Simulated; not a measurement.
# Run report: ZnSe, single-point calculation

ZnSe (Imm2, 2 atoms in the cell), computed with DFT, PBEsol, plane waves, PAW, no spin polarisation.

The structure derives from an entry of the Crystallography Open Database.

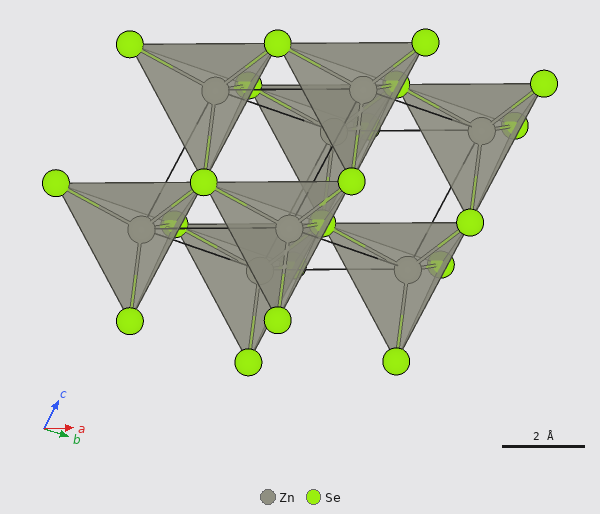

Figure 1. The structure (polyhedral view of the reduced cell, seen at an oblique angle; polyhedra are completed across the faces of the cell). An atom can appear more than once, as a periodic image.

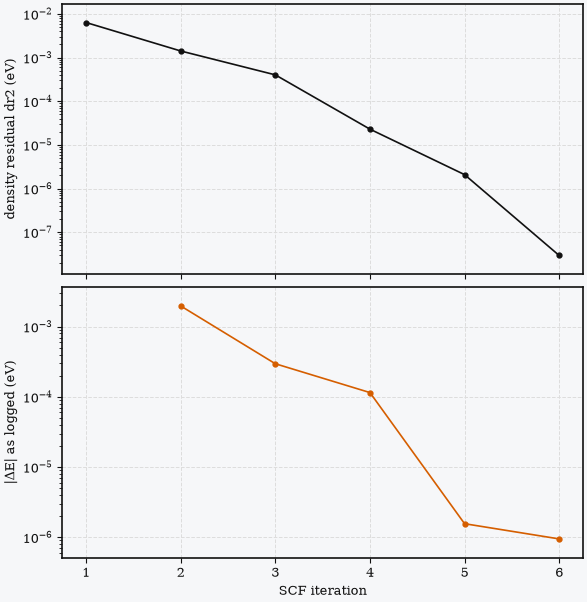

Figure 2. Convergence of the self-consistent field: density residual dr2 and size of the energy change against the SCF iteration. The residual falls at every step.

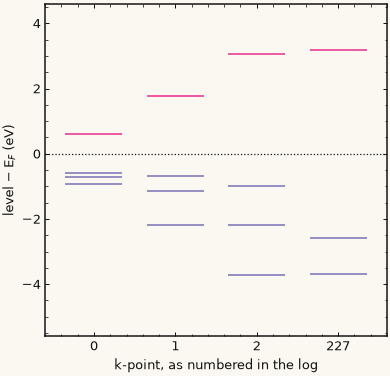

Figure 3. Kohn–Sham levels near the Fermi level (dotted) at the few k-points that the log prints; levels within 0.02 eV of each other stand side by side. Among these points the highest filled and lowest empty levels are 1.20 eV apart, which is the gap on the mesh.

These pictures come from the run below.

## Input
```yaml
crystal:
  lattice:
    - [3.8681183866, 4.0e-10, -5.04863e-05]
    - [5.0e-10, 5.470345483, 8.22146e-05]
    - [1.9340322669, -2.7351417362, 2.0400901223]
  atoms:
    - { symbol: Zn, position: [-2.7382e-06, 0.0053195461, 5.037e-06] }
    - { symbol: Se, position: [0.5000027382, 0.7446804539, -5.037e-06] }
basis:
  ecutwfc: 420
  xc_grid: 2
kpoints:
  mp_grid: { grid: [7, 5, 13] }
hamiltonian:
  xc: pbesol
scf:
  occupations: { method: gaussian, width: 0.02 }
  mixing: { preconditioner: local_kerker }
output:
  forces: true
  eigenvalues: true
  stress: true
```

Run as:
```bash
dft run input.yaml --threads 2 --pin off --max-ram 5120MiB --backend cpu --events-out ev --progress --plain --runs-dir out
```

## What the program printed
```
Warning: 3 symmetry operations that the atoms keep within the bar at which the run's group was sought (crystal.symmetry.tolerance 1.0e-5, or twice it) were not taken beside the 1 unitary ones that the detection took (of a slab, those that keep its plane). If the more symmetric cell is meant, write the vectors of crystal.lattice to more decimals, or, with the positions in fractional coordinates, give it by lengths and angles (which lays the cell in the standard orientation, to which the deck's other Cartesian keys then refer), with the lengths that are meant to be equal typed equal, the angles likewise, and each angle that the symmetry fixes typed at its exact value (of a frozen-density pass: in the run whose state it reads). The detection then takes those 3 too, where the atoms keep them as a group. The lattice (crystal.lattice as typed, or as saved on a frozen-density pass laid at its state's geometry) misses each of them by more than the tolerance, the farthest off changing a squared length by the fraction 8.0e-5. The run does not impose them: its cell is that one, or, where this deck is also told that its lattice was moved onto its group, that cell laid onto the operations that were taken. If the cell is strained on purpose, what lies past the tolerance is rightly left out.
Engine: dft, x86_64-unknown-linux-gnu
Pseudopotentials: kind: paw
Pseudopotential: Zn, paw, valence charge 12, recommended cutoff 420 eV (normal), Zn.paw
Pseudopotential: Se, paw, valence charge 16, recommended cutoff 420 eV (normal), Se.paw
Functional definition: PBEsol
  exchange = pbesol_x
  correlation = pbesol_c
Crystal: 2 atoms, lattice volume = 43.170 Å³
Basis set: ecut = 420 eV, 873 PW (Γ), exchange–correlation on 54×80×54 points (8 copies of the dense FFT grid, shifted against one another)
Bands: 18, of which v1, the nominal top of the filled ones, is band 14 counted from 1 (13 counted from 0)
Symmetry: 1 space group operations
Space group: P1 (ITA 1), of the structure as read, at distance tolerance 3.5e-5 Å
k-points: 228 of 455 (time reversal used)
Non-local potential: Zn, projectors of the file, l = 0: 2, l = 1: 2, l = 2: 3, l = 3: 1
Non-local potential: Se, projectors of the file, l = 0: 2, l = 1: 2, l = 2: 3, l = 3: 1
PAW form: soft (Blöchl's): semilocal exchange-correlation on the pseudo side does not see the compensation charge
PAW frozen core: Zn, regenerated for the run's functional, and the local potential with it (the file was generated under x = pbe(κ = 0.804, μ = 0.2195149727645171), c = pbe(β = 0.06672455060314922))
PAW frozen core: Se, regenerated for the run's functional, and the local potential with it (the file was generated under x = pbe(κ = 0.804, μ = 0.2195149727645171), c = pbe(β = 0.06672455060314922))
PAW one-centre angular grid: Zn, 590 points (default); XC on 64 Gauss nodes
PAW one-centre angular grid: Se, 590 points (default); XC on 64 Gauss nodes
Initial density: superposition of atomic densities (neutral atoms: chi_scale 0, normalization atom), corrected by the library's trained network
Initial wavefunctions: pseudopotential atomic-orbital guess
Functional: x = pbesol(κ = 0.804, μ = 0.12345679012345678), c = pbesol(β = 0.046)
SCF iter   1: F=—  HF=-8706.428444 eV  |F-HF|=—  |Δ(HF+E_count)|=         —  Δρ=3.97e-3  dr2=6.37e-3  ethr=1.77e-3  ⟨swp⟩=6.0  Hψ=22017  notcnv=0
SCF iter   2: F=—  HF=-8706.426477 eV  |F-HF|=—  |Δ(HF+E_count)|=   1.97e-3  Δρ=1.36e-3  dr2=1.42e-3  ethr=2.27e-5  ⟨swp⟩=2.0  Hψ=8664  notcnv=0
SCF iter   3: F=—  HF=-8706.426181 eV  |F-HF|=—  |Δ(HF+E_count)|=   2.96e-4  Δρ=1.05e-3  dr2=4.03e-4  ethr=5.07e-6  ⟨swp⟩=2.0  Hψ=6841  notcnv=0
SCF iter   4: F=—  HF=-8706.426066 eV  |F-HF|=—  |Δ(HF+E_count)|=   1.15e-4  Δρ=2.48e-4  dr2=2.30e-5  ethr=1.44e-6  ⟨swp⟩=2.0  Hψ=6027  notcnv=0
SCF iter   5: F=—  HF=-8706.426068 eV  |F-HF|=—  |Δ(HF+E_count)|=   1.56e-6  Δρ=9.56e-5  dr2=2.09e-6  ethr=8.23e-8  ⟨swp⟩=2.4  Hψ=6630  notcnv=0
SCF iter   6: F=-8706.426068 eV  HF=-8706.426068 eV  |F-HF|=3.64e-8  |Δ(HF+E_count)|=   9.47e-7  Δρ=1.00e-5  dr2=2.94e-8  ethr=3.57e-10  ⟨swp⟩=5.2  Hψ=21719  notcnv=0
SCF 1 converged in 6 iterations: F = -8706.426068 eV  dr2 = 2.94e-8
  greatest PAW one-centre occupation: 1.000 electrons in one spin orbital (limit 2), on the Se atom at site 1 (counted from 0), in its partial waves of l = 2
SCF converged after 6 iterations
Free energy (F): -8706.426068 eV
Harris-Foulkes:  -8706.426068 eV  (|F-HF|=3.64e-8)
Internal energy: -8706.426068 eV  (E = F + TS)
E sigma→0 (E₀):  -8706.426068 eV
Fermi energy:    8.131187 eV
--- Per-component energies (eV) ---
  E_band       = -369.550149
  E_kinetic    = 251.283964
  E_local      = -4312.395858  (includes V_loc(G=0)·N_el)
  E_nonlocal   = 22.269218
  E_hartree    = 1999.119382
  E_xc         = -239.703407
  E_vxc        = -151.529759  (∫ρ·V_xc dr)
  E_paw        = -3658.287803  (= ΣΔE_a)
  E_vpaw       = -177.405980  (= ΣTr[D̂ρ^β])
  E_aug_tail   = -0.000940  (compensation charges beyond the density's cutoff)
  E_ewald      = -2770.516430
  E_core_change = 1.805805  (= ΣΔE_core)
  E_smearing   = -0.000000  (= −TS)
  E_closure    = -0.000000  (closes the sum)
  Σ components = -8706.426068   (vs F -8706.426068, Δ=0.00e0)
--- Forces (eV/Å), atoms counted from 1 ---
  atom   1  Zn    -0.00000065    -0.00025235    -0.00000240
  atom   2  Se     0.00000054     0.00024791     0.00000228
  max |Σ_I F_I| component: 4.45e-6 eV/Å
--- Stress (GPa, compression-positive) ---
        4.238767       0.000500      -0.000084
        0.000500       2.914967       0.000090
       -0.000084       0.000090      -0.001725
  P = ⅓ Tr σ = 2.3840 GPa (23.840 kbar)
--- Band table (eV; the first three rows and the last of 228) ---
  k-point 0: bands = ["-39.6338", "-39.6321", "-39.6241", "-39.6209", "-39.6162", "-6.2444", "0.6157", "0.6416", "0.6480", "1.0500", "1.0546", "7.2029", "7.4316", "7.5294", "8.7330", "12.8228", "13.1692", "13.4672"]
  k-point 1: bands = ["-39.6337", "-39.6321", "-39.6241", "-39.6209", "-39.6162", "-6.1401", "0.6163", "0.6613", "0.6670", "1.0461", "1.0549", "5.9490", "6.9931", "7.4418", "9.9127", "12.8439", "13.5554", "13.6064"]
  k-point 2: bands = ["-39.6337", "-39.6320", "-39.6241", "-39.6208", "-39.6162", "-5.8612", "0.6581", "0.6976", "0.7169", "1.0403", "1.0576", "4.4130", "5.9547", "7.1530", "11.1838", "13.2407", "13.9964", "14.0018"]
  k-point 227: bands = ["-39.6337", "-39.6318", "-39.6241", "-39.6207", "-39.6159", "-5.1391", "0.7245", "0.8124", "0.9623", "1.0771", "1.2784", "2.4172", "4.4562", "5.5560", "11.3026", "12.8585", "14.3988", "16.3141"]
```

## Key numbers

```csv
quantity,value
outcome,converged
space group (tolerance 0.01 Å),Imm2 (44)
electrons treated,28
free energy,−8706.4261 eV
Fermi energy,8.131 eV
gap on the k-point mesh,1.20 eV
pressure,2.38 GPa
largest force (length of the vector),under 0.001 eV/Å
hardware,"2 threads of AMD EPYC (Zen 3), 32 GiB of memory available, shared host"
wall time,6.9 s (CPU time 14 s)
peak memory,0.53 GiB
```

## Remarks

Settings chosen away from the usual ones: basis.xc_grid set to 2; scf.mixing.preconditioner set to local_kerker. Warnings of the run: near-symmetries of the structure were not used.
